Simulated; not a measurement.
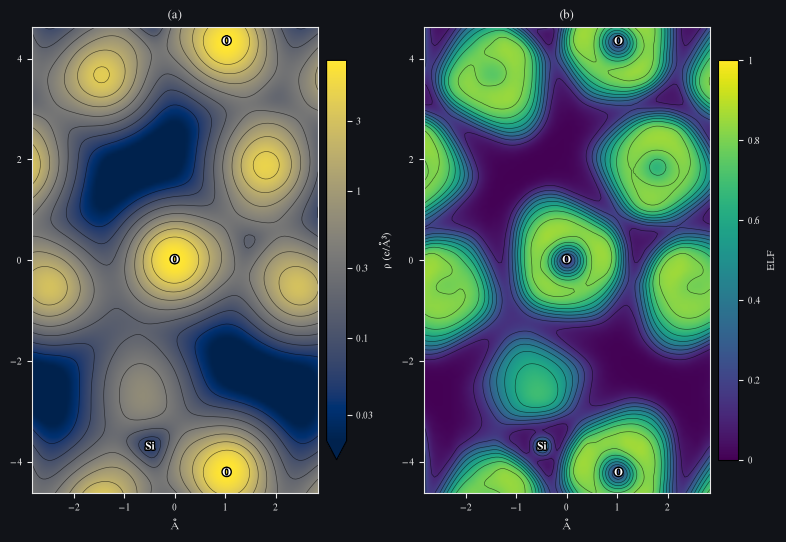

Figure 1: SiO2. (a) valence pseudo-density; (b) electron localisation function on the (101) plane of the conventional cell.

Space group P4₁2₁2; not relaxed (largest force 0.3 eV/Å); computed pressure about 4 GPa in this cell.

These are results of an electronic-structure code, Kohn-Sham DFT of a periodic cell, PBEsol, built-in PAW, not measurements.

In a PAW calculation such maps are meaningful between the atoms, not at the nuclei.

Input file:

```
crystal:
  lattice:
    - [4.982, 0.0, 0.0]
    - [0.0, 4.982, 0.0]
    - [0.0, 0.0, 6.963]
  atoms:
    - { symbol: Si, position: [0.79897, 0.20103, 0.75] }
    - { symbol: Si, position: [0.70103, 0.70103, 0.5] }
    - { symbol: Si, position: [0.20103, 0.79897, 0.25] }
    - { symbol: Si, position: [0.29897, 0.29897, 0.0] }
    - { symbol: O, position: [0.10347, 0.23989, 0.82187] }
    - { symbol: O, position: [0.26011, 0.60347, 0.07187] }
    - { symbol: O, position: [0.89653, 0.76011, 0.32187] }
    - { symbol: O, position: [0.73989, 0.39653, 0.57187] }
    - { symbol: O, position: [0.60347, 0.26011, 0.92813] }
    - { symbol: O, position: [0.76011, 0.89653, 0.67813] }
    - { symbol: O, position: [0.39653, 0.73989, 0.42813] }
    - { symbol: O, position: [0.23989, 0.10347, 0.17813] }
hamiltonian:
  xc: pbesol
  pseudopotentials: { kind: paw }
kpoints:
  mp_grid: { grid: [6, 6, 4] }
  band_path:
    path:
      - [[0.0, 0.0, 0.0], [0.0, 0.5, 0.0], [0.5, 0.5, 0.0], [0.0, 0.0, 0.0], [0.0, 0.0, 0.5], [0.0, 0.5, 0.5], [0.5, 0.5, 0.5], [0.0, 0.0, 0.5]]
      - [[0.0, 0.5, 0.0], [0.0, 0.5, 0.5]]
      - [[0.5, 0.5, 0.0], [0.5, 0.5, 0.5]]
    npoints: 10
scf:
  occupations: { method: fermi_dirac, width: 0.05 }
  n_extra_bands: 30
output:
  forces: true
  stress: true
  eigenvalues: true
  fatbands: false
  write_density: true
  write_potential: true
  elf: true
  volumetric_format: npy
```

Run with:

```sh
dft run input.yaml --threads 4 --pin off --max-ram 11264MiB --backend cpu --events-out ev --progress --plain --runs-dir out
```

Below, planes, directions and counts refer to the conventional cell (a = 4.98 Å, b = 4.98 Å, c = 6.96 Å, α = 90.00°, β = 90.00°, γ = 90.00°).

What does the map show?

Answer.
- The section cuts through Si and O sites.
- Atoms just off the plane (Si, 0.4 Å away and O, 0.4 Å away) can leave unmarked features too.
- Si–O (1.61 Å): ρ is about 1.3 e/Å³ halfway; the ELF peaks at about 0.85 between the atoms (a short, strongly polar bond).
- Between the atoms the lowest density in this plane is 0.007 e/Å³.
- The ELF also peaks beside O, away from the bonds: lone-pair regions.

Does the calculation give a band gap?

Answer. It is gapped, with a Kohn–Sham gap of 5.7 eV on the k-point mesh, an upper bound to the gap of this method.

The PBEsol band structure behind this (12 atoms in its input) needed 32 s of wall time on 4 threads of Arm Neoverse V1, with a peak memory of 0.92 GiB. The host was shared with other jobs. The program was a development build.
